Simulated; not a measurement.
# Charge state −2 of O_i (6-fold void) in HfO2 (P2_1/c), part 2 of 2

Aim: the structure, spin and electronic states of O_i (6-fold void) in HfO2 (P2_1/c) with charge −2. The model is a cell of 96 host atoms with 1 O put in.

Plane-wave PAW DFT, r2SCAN and PBEsol; relaxation and single points of a defect supercell at fixed charge in a uniform background.

So far: Starting point; Geometry, r2SCAN.

### Step 3. Levels and charges at this geometry

Level of this step: plane-wave PAW DFT, r2SCAN; single point of a charged defect supercell on the structure relaxed with r2SCAN; PAW set soft_1.

The relaxed structure is kept and the sampling changed to a 2×2×2 shifted mesh. This run also reports how far each state near the gap is spread.

The sampling is now a 2×2×2 shifted mesh.

File qm2.point/input.yaml:

```yaml
crystal:
  checkpoint: "../qm2.relax.run"
  host: checkpoint
total_charge: -2
basis:
  ecutwfc: 500
  xc_grid: 2
hamiltonian:
  xc: r2scan
  pseudopotentials: { kind: paw, paw: { folder: soft_1 } }
kpoints:
  mp_grid: { grid: [2, 2, 2], shift: [0.5, 0.5, 0.5] }
scf:
  occupations: { method: fermi_dirac, width: 0.01 }
  max_iter: 100
output:
  forces: true
  eigenvalues: true
  charged_corrections:
    epsilon: [[5.04, 0.0, 0.14], [0.0, 5.07, 0.0], [0.14, 0.0, 4.75]]
    static_epsilon: [[20.65, 0.0, 1.35], [0.0, 18.84, 0.0], [1.35, 0.0, 15.26]]
    defect_position: [0.434648, 0.235182, 0.483403]
  eigenstates: { localisation: true }
  populations: true
checkpoint:
  read: "../qm2.relax.run"
  write: "../qm2.point.run"
  compress: false
  write_wavefunctions: false
  write_every: 100000
```

The run is started by

```console
$ dft run input.yaml --threads 5 --pin off --max-ram 37683MiB --backend cuda --events-out ev --progress --plain --runs-dir out
```

Numbers of over 12 decimals in the logs are rounded to 6 here.

The log of the run:

```text
[...]
crystal.checkpoint: the structure is that of <dir>, a `relax` run, at its step 8: its result, under r2scan at a charge of -2 e; 97 atoms read, 0 with a starting moment; crystal.structure_sha256 for this input is
[...]
GPU FFT provider: cuFFT
GPU libraries: cuBLAS 13.8.2, cuFFT 12.4.0, cuSOLVER 12.3.4
Crystal: 97 atoms, lattice volume = 1107.655 Å³
Basis set: ecut = 500 eV, 28081 PW (Γ), exchange–correlation on 150×160×160 points (8 copies of the dense FFT grid, shifted against one another)
Bands: 735, of which v1, the nominal top of the filled ones, is band 612 counted from 1 (611 counted from 0)
Symmetry: 1 space group operations
[...]
k-points: 4 of 8 (time reversal used)
[...]
Stability of the state it starts from, as read at its close in the unpolarized treatment: not read negative (Ritz values of 1 − χ₀K, real part plus size of imaginary part, from 1.0 to 1.2, by its mixing steps under no symmetry)
[...]
GPU buffer pool allocated for 480000 grid points (all kernels)
[...]
SCF iter   4: F=-540605.097852 eV  HF=-540605.097852 eV  |F-HF|=1.00e-8  |Δ(HF+E_count)|=   1.66e-8  Δρ=1.87e-6  dr2=2.84e-8  dr2_τ=2.35e-9  ethr=8.17e-12  ⟨swp⟩=5.0  Hψ=10428  notcnv=0
SCF 1 converged in 4 iterations: F = -540605.097852 eV  dr2 = 2.84e-8
[...]
SCF converged after 4 iterations
Free energy (F): -540605.097852 eV
[...]
Internal energy: -540605.097852 eV  (E = F + TS)
E sigma→0 (E₀):  -540605.097852 eV
Fermi energy:    15.273708 eV
[...]
--- Forces (eV/Å), atoms counted from 1 ---
  atom   1  Hf     0.00073909    -0.00060192    -0.00385485
  atom   2  Hf    -0.00605611     0.00382503     0.00826105
  [... 2 atoms left out ...]
  atom   5  O      0.00228474    -0.00150892    -0.00562328
  [... 9 atoms left out ...]
  atom  15  Hf     0.00252509     0.00290197    -0.00396198
  [... 3 atoms left out ...]
  atom  19  O     -0.00031497    -0.00241037     0.00322950
  [... 2 atoms left out ...]
  atom  22  O      0.00231274    -0.00428965    -0.00403866
  [... 3 atoms left out ...]
  atom  26  Hf    -0.00342557     0.00086394    -0.00106153
  [... 22 atoms left out ...]
  atom  49  Hf    -0.00359271     0.00380445     0.00754470
  [... 10 atoms left out ...]
  atom  60  O      0.00037217     0.00177659     0.00348297
  [... 8 atoms left out ...]
  atom  69  O      0.00460452    -0.00259293     0.00055915
  [... 27 atoms left out ...]
  atom  97  O     -0.00192565    -0.00130643     0.00438469
  max |Σ_I F_I| component: 1.21e-3 eV/Å
[...]
F Makov-Payne    = n/a  (the rows are of the electrons' constant alone; dft place-levels tells what screens the charge)
[...]
--- Band table (eV) ---
[...]
[... further k-points left out ...]
--- Löwdin populations: 97 sites ---
  site symbol       q [e]
     0     Hf     24.5142
     1     Hf     24.5323
  [... 2 atoms left out ...]
     4      O      6.7255
  [... 9 atoms left out ...]
    14     Hf     24.5346
  [... 3 atoms left out ...]
    18      O      6.7108
  [... 2 atoms left out ...]
    21      O      6.6848
  [... 3 atoms left out ...]
    25     Hf     24.5053
  [... 22 atoms left out ...]
    48     Hf     24.5117
  [... 10 atoms left out ...]
    59      O      6.6848
  [... 8 atoms left out ...]
    68      O      6.6769
  [... 27 atoms left out ...]
    96      O      6.6920
  spilling = 0.002761 (of n_electrons = 1224.000000)
```

Run time: 18 s. Hardware: 1 × NVIDIA H100 80GB HBM3 with 5 threads of AMD EPYC 7R13 (Zen 3), shared host; peak memory 4 GiB; 68 s of CPU time.

Reading the cycles: dr2 is the Hartree energy of the density residual (eV), the measure of convergence; HF is the Harris–Foulkes estimate of the energy, which meets the free energy F at convergence.

Under r2SCAN at a 2×2×2 shifted mesh the largest force component on this structure is 0.01 eV/Å.

From eigenstates.tsv, first k-point; energies on the run's zero. The participation number counts the atoms that a state is spread over, of 97; bands count from 0.

```
spin  band  energy (eV)  occupation  participation  largest share on  share
both   606       12.361        2.00           46.6               O12   0.04
both   607       12.437        2.00           19.9               O60   0.14
both   608       12.473        2.00           22.8               O23   0.11
both   609       12.604        2.00           21.5               O12   0.08
both   610       13.010        2.00            6.0               O11   0.29
both   611       13.131        2.00            5.8               O97   0.34
both   612       17.452        0.00           53.8              Hf86   0.04
both   613       17.552        0.00           58.6              Hf25   0.04
both   614       17.677        0.00           37.3               Hf3   0.10
both   615       17.721        0.00           54.9               Hf3   0.06
both   616       17.813        0.00           49.9              Hf52   0.05
```

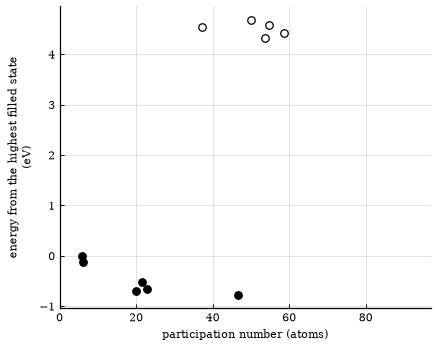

States next to the filling edge at the first k-point: energy against spread. Filled marks are occupied, open marks empty.

Under r2SCAN at the first k-point of a 2×2×2 shifted mesh, the highest filled state is spread over 6 of 97 atoms, and the lowest empty one, 4.32 eV above it, is spread over 54 of 97 atoms.

Löwdin populations of the atoms near the centre, and their excess over far atoms of the same element, which can also hold differences between inequivalent host sites (the log counts sites from 0):

```
atom  distance from the centre (Å)  electrons  excess
 O97                          0.62      6.692  -0.020
Hf15                          1.80     24.535   0.021
 O19                          2.10      6.711  -0.001
 O69                          2.25      6.677  -0.035
 O60                          2.29      6.685  -0.027
Hf49                          2.35     24.512  -0.002
 O22                          2.56      6.685  -0.027
 Hf2                          2.63     24.532   0.019
```

### Step 4. Single point, PBEsol

PBEsol on the same structure is run to see how far the result rests on the functional, though not on the errors that semilocal functionals share; the sampling changes too, to one point at (¼, ¼, ¼), so differences hold both changes. This run also reports how far each state near the gap is spread.

The sampling is now one point at (¼, ¼, ¼).

File qm2.pbesol/input.yaml:

```yaml
crystal:
  checkpoint: "../qm2.relax.run"
  host: checkpoint
total_charge: -2
basis:
  ecutwfc: 420
  xc_grid: 2
hamiltonian:
  xc: pbesol
  pseudopotentials: { kind: paw, paw: { folder: soft_1 }, xc_functional: pbe }
kpoints:
  mp_grid: { grid: [1, 1, 1], shift: [0.25, 0.25, 0.25] }
scf:
  occupations: { method: fermi_dirac, width: 0.01 }
  max_iter: 100
output:
  forces: true
  eigenvalues: true
  charged_corrections:
    epsilon: [[5.04, 0.0, 0.14], [0.0, 5.07, 0.0], [0.14, 0.0, 4.75]]
    static_epsilon: [[20.65, 0.0, 1.35], [0.0, 18.84, 0.0], [1.35, 0.0, 15.26]]
    defect_position: [0.434648, 0.235182, 0.483403]
  eigenstates: { localisation: true }
  populations: true
checkpoint:
  write: "../qm2.pbesol.run"
  compress: false
  write_wavefunctions: false
  write_every: 100000
```

The log of the run:

```text
[...]
GPU FFT provider: cuFFT
GPU libraries: cuBLAS 13.8.2, cuFFT 12.4.0, cuSOLVER 12.3.4
Crystal: 97 atoms, lattice volume = 1107.655 Å³
Basis set: ecut = 420 eV, 21675 PW (Γ), exchange–correlation on 144×144×144 points (8 copies of the dense FFT grid, shifted against one another)
Bands: 735, of which v1, the nominal top of the filled ones, is band 612 counted from 1 (611 counted from 0)
Symmetry: 1 space group operations
[...]
k-points: 1
[...]
GPU buffer pool allocated for 373248 grid points (all kernels)
GPU transforms: local potential and band sums: pruned to the plane-wave sphere, on 72×72×72
[...]
SCF iter   1: F=—  HF=-535780.675957 eV  |F-HF|=—  |Δ(HF+E_count)|=         —  Δρ=8.75e-2  dr2=6.54e1  ethr=3.10e-3  ⟨swp⟩=5.0  Hψ=2208  notcnv=0  defer=95
[...]
[... 3 atoms left out ...]
  atom  26  Hf    -0.07178631    -0.04111192    -0.02071411
  [... 22 atoms left out ...]
  atom  49  Hf    -0.00647786    -0.00331289     0.00501226
  [... 10 atoms left out ...]
  atom  60  O     -0.01025482     0.00342526     0.03747931
  [... 8 atoms left out ...]
  atom  69  O     -0.01523650     0.01751156     0.01318405
[...]
atom  97  O      0.00272759     0.01060017     0.01747309
  max |Σ_I F_I| component: 3.20e-5 eV/Å
[...]
--- Band table (eV) ---
[...]
--- Löwdin populations: 97 sites ---
  site symbol       q [e]
     0     Hf     24.6457
     1     Hf     24.6646
[...]
4      O      6.6606
[...]
14     Hf     24.6694
[...]
18      O      6.6464
[...]
21      O      6.6202
[...]
25     Hf     24.6363
  [... 22 atoms left out ...]
    48     Hf     24.6452
  [... 10 atoms left out ...]
    59      O      6.6214
  [... 8 atoms left out ...]
    68      O      6.6133
  [... 27 atoms left out ...]
    96      O      6.6263
  spilling = 0.002733 (of n_electrons = 1224.000000)
[key lines of the parts left out:]
SCF converged after 13 iterations
Free energy (F): -535762.505636 eV
Fermi energy:    15.207333 eV
```

It took 8.1 s on 1 × NVIDIA H100 80GB HBM3 with 5 threads; peak memory 1.6 GiB.

Under PBEsol at one point at (¼, ¼, ¼) the largest force component on this structure is 0.09 eV/Å.

Under PBEsol at one point at (¼, ¼, ¼), the highest filled state is spread over 6 of 97 atoms, and the lowest empty one, 3.77 eV above it, is spread over 54 of 97 atoms.

From the caveats of place-levels on the r2SCAN run of this state at a 2×2×2 shifted mesh, each cut to its opening words:

- charge −2: it parts from the run at its places by a charge that spreads by about 3 Å along one vector (1.7 Å or more is wide), by its potential at epsilon [[5.04, 0, [...]
- charge −2: its alignment with the host at atomic sites is doubtful: the mean over the far sites moves by -0.0580 eV from their farther parts to their nearer, more than [...]

### Step 5. Summary of results

```yaml
charge: −2
total_moment: none, the run has no spin polarisation
energy_gained_in_the_first_finished_relaxation_of_this_state_as_set_up: 10.23 eV, from the start as set up
largest_displacement_from_the_places_given_at_the_start_r2scan: 0.96 Å
neighbours_of_o97_r2scan: Hf 2.07, Hf 2.12, Hf 2.16, O 2.35, O 2.40, O 2.53, O 2.58 Å
highest_filled_state_at_the_first_k_point_r2scan_2x2x2_shifted_mesh: spread over 6 of 97 atoms
lowest_empty_state_at_the_first_k_point_r2scan_2x2x2_shifted_mesh: 4.32 eV above it, spread over 54 of 97 atoms
highest_filled_state_at_the_first_k_point_pbesol_one_point_at: spread over 6 of 97 atoms
lowest_empty_state_at_the_first_k_point_pbesol_one_point_at: 3.77 eV above it, spread over 54 of 97 atoms
```

In words: At charge −2 the cell relaxes by 10.23 eV from its start (a figure that depends in part on that start) in its first finished relaxation; after the last one (r2SCAN) atoms stand up to 0.96 Å from the places given at the start; at the first k-point (r2SCAN, 2×2×2 shifted mesh) the highest filled state is spread over 6 of 97 atoms and the lowest empty one lies 4.32 eV above it. place-levels (r2SCAN) holds charge −2 at 0 μB (lowest) and 2 μB (3.61 eV over the lowest), and puts (−1/−2) at 1.31 eV (no change of the lowest state) above the valence top, with a gap of 4.60 eV. The energy fell by 10.227 eV from the randomly displaced start; against the sites as typed, O11 ends farthest off, by 0.96 Å, once the mean shift is taken out. O97 ends 0.62 Å from where it was put, so the defect's name tells the start alone. Against a neutral run at the same places, place-levels reads the difference in charge as wide (2.96 Å where it is widest against the cell, wide from 1.75 Å); the carrier so read can be that of either run. Limits (r2SCAN results): r2SCAN makes the gap too small and tends to spread out bound carriers; spin–orbit coupling, which can matter with heavy atoms, is left out.

[Logs are printed without paths, hosts, clocks, repeated set-up lines and the standing remarks that a program may print on its own settings, such as how far it seeks lower states.]

[Hosts, paths, dates, database ids (printed as entryN), source tags and the programs' standing remarks are cut or masked in the printed files.]

[A defect's name tells the site on which it was built; relaxed atoms can leave that site.]

[For some hosts the program warned that the k-mesh of the response run may be too coarse for force constants and the static dielectric constant; such warnings are not shown here.]
